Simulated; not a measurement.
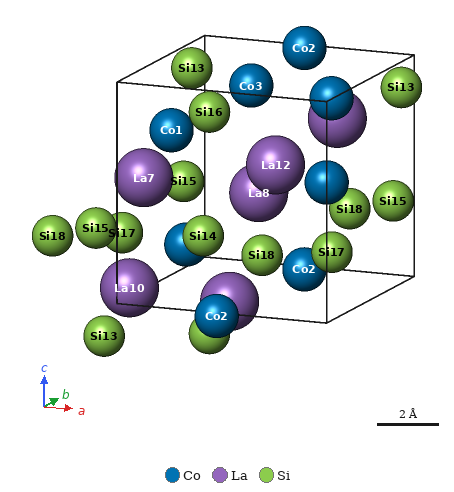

Fig. 1: The input geometry (spheres-only view of the cell of the calculation, seen slightly off an axis; bonded neighbours outside the cell are drawn too; atoms are numbered from 1 in the order of the input). An atom can appear more than once, as a periodic image.

**Molecular dynamics, with input and output: LaCoSi (part 1 of 8)**

LaCoSi (disordered cell, 18 atoms in the cell), computed with DFT PBE, scalar-relativistic, plane waves, PAW, spin-polarised.

The structure derives from a Materials Project entry. It belongs to a series of runs on one base structure; here: melt, thermostat set to 2040 K. Figures and captions count atoms from 1; the log counts them from 0 in places.

Input
```yaml
crystal:
  lattice:
    - [7.4646681554, 0.0, 0.0]
    - [0.0, 7.4646681554, 0.0]
    - [0.0, 0.0, 7.4646681554]
  atoms:
    - { symbol: Co, position: [0.0346729412, 0.5388139052, 0.6722655174], spin: 0.47 }
    - { symbol: Co, position: [0.5912040439, 0.7240621937, 0.054019548], spin: 0.47 }
    - { symbol: Co, position: [0.3534794776, 0.6864961567, 0.871278249], spin: 0.47 }
    - { symbol: Co, position: [0.8002840683, 0.5343216761, 0.8852898565], spin: 0.47 }
    - { symbol: Co, position: [0.7590330718, 0.5770892839, 0.4922877914], spin: 0.47 }
    - { symbol: Co, position: [0.1014354536, 0.5472548699, 0.160311748], spin: 0.47 }
    - { symbol: La, position: [0.0671042556, 0.1447816537, 0.5440018117] }
    - { symbol: La, position: [0.3885835163, 0.6872490368, 0.3907296265] }
    - { symbol: La, position: [0.698685848, 0.8421854621, 0.7205472351] }
    - { symbol: La, position: [0.0059123861, 0.1275011803, 0.044966366] }
    - { symbol: La, position: [0.4946075195, 0.1019362126, 0.0322512662] }
    - { symbol: La, position: [0.6279878626, 0.3063519975, 0.6170635994] }
    - { symbol: Si, position: [1.0522120792, 0.7286049275, 0.9151171703] }
    - { symbol: Si, position: [0.276368749, 0.3229227274, 0.2626881677] }
    - { symbol: Si, position: [0.013817627, 0.7269212625, 0.3999735739] }
    - { symbol: Si, position: [0.2702701524, 0.4080563177, 0.8029108428] }
    - { symbol: Si, position: [0.8018487728, 0.5345299907, 0.190322995] }
    - { symbol: Si, position: [0.7415449535, 0.8822995025, 0.3081929367] }
basis:
  ecutwfc: 420
kpoints:
  mp_grid: { grid: [1, 1, 1] }
hamiltonian:
  xc: pbe
scf:
  occupations: { method: gaussian, width: 0.1 }
  lower_state_search: "off"
  convergence: { dr2_threshold: 1.0e-06 }
output:
  forces: true
  stress: true
  eigenvalues: true
  populations: true
magnetization:
  spin_polarized: true
md:
  timestep: 3.0
  n_steps: 167
  ensemble: nvt_langevin
  friction: 0.04
  temperature: 2040
  initial_velocities: maxwell_boltzmann
  seed: 493932
```

Machine: 8 threads of Arm Neoverse V2, 24 GiB of memory available, shared host.

Run as:
```bash
dft run input.yaml --threads 8 --pin off --max-ram 14336MiB --backend cpu --events-out ev --progress --plain --runs-dir out
```

Log
```
Warning: md: disabling space-group detection — thermal motion breaks the input geometry's symmetry, so no spatial operation reduces the k-mesh or symmetrises the density; time reversal is kept, so that k and −k are solved as one point where they differ and the mesh holds both, and exact exchange and, on two spinor components, a DFT+U term hold to it where the run has them: on two components no moment then forms, and a state that bears one, which a typed moment (crystal.atoms[].spin; refused beside efield: under a hybrid functional) reaches, can lie lower, under hf by electronvolts; crystal.symmetry.detect: false (a key that needs symmetry detection or time reversal refuses this as the deck is read) with time_reversal: false beside it drops time reversal too
Warning: scf.convergence.dr2_threshold = 1e-6 eV is looser than this run's default, which is 1e-7 eV or tighter. The error in the forces grows as the threshold's square root, so leave the key out unless less accurate forces are enough
Warning: output.stress: scf.convergence.dr2_threshold = 1e-6 eV is looser than the 1.8e-9 eV advised for a printed stress (1e-10 eV for each atom of the cell: 18). What an SCF threshold leaves in a stress goes as its square root, and in the free energy as the threshold itself, and one threshold admits the most on a small cell: of the crystals measured, under no hybrid functional and no lock of the moments, on runs that ended without the residual-converged pass, on stresses that held no estimate of that error, the worst erred by over 100 MPa in a component at 1e-7 eV an atom and by under 5 at 1e-10. Set scf.convergence.dr2_threshold to 1.8e-9 eV or tighter. The threshold is an SCF's pass mark: one that does not reach it within its budget of iterations ends unconverged, or closes short of it on a stop that the run arms, and scf.convergence.dr2_threshold's page says what that costs each kind of run
La: projections on atomic orbitals take those of the free atom [Kr 4d10] 4f0 5s2 5p6 5d1 6s2, of charge +0.00 (hamiltonian.pseudopotentials.projection_atoms); the dataset's partial waves leave at most 1.9e-5 of an orbital's norm unspanned inside its sphere
Engine: dft, aarch64-unknown-linux-gnu
Pseudopotentials: kind: paw
Pseudopotential: Co, paw, valence charge 17, recommended cutoff 420 eV (normal), Co.paw
Pseudopotential: La, paw, valence charge 11, recommended cutoff 420 eV (normal), La.paw
Pseudopotential: Si, paw, valence charge 4, recommended cutoff 420 eV (normal), Si.paw
Functional definition: PBE
  parameter kappa = 0.804
  parameter beta = 0.06672455060314922
  exchange = pbe_x(kappa = kappa, mu = beta*pi^2/3)
  correlation = pbe_c(beta = beta)
Crystal: 18 atoms, lattice volume = 415.941 Å³
Basis set: ecut = 420 eV, 8217 PW (Γ), exchange–correlation on 100×100×100 points (8 copies of the dense FFT grid, shifted against one another)
Bands: 117, of which v1, the nominal top of the filled ones, is band 96 counted from 1 (95 counted from 0)
Symmetry: 1 space group operations
k-points: 1
Non-local potential: Co, projectors of the file, l = 0: 3, l = 1: 2, l = 2: 3, l = 3: 1
Non-local potential: La, projectors of the file, l = 0: 3, l = 1: 2, l = 2: 2, l = 3: 3
Non-local potential: Si, projectors of the file, l = 0: 2, l = 1: 2, l = 2: 2
PAW form: soft (Blöchl's): semilocal exchange-correlation on the pseudo side does not see the compensation charge
PAW one-centre angular grid: Co, 590 points (default); XC on 64 Gauss nodes
PAW one-centre angular grid: La, 590 points (default); XC on 64 Gauss nodes
PAW one-centre angular grid: Si, 110 points (default); XC on 64 Gauss nodes
Initial density: superposition of atomic densities (chi_scale 0.1, normalization cell, long waves kept (reshape's long-wave potential 0.10 eV rms))
Starting moments: Σ|m| = 2.82 μB on 6 of 18 sites
Initial wavefunctions: pseudopotential atomic-orbital guess
Functional: x = pbe(κ = 0.804, μ = 0.2195149727645171), c = pbe(β = 0.06672455060314922)
```
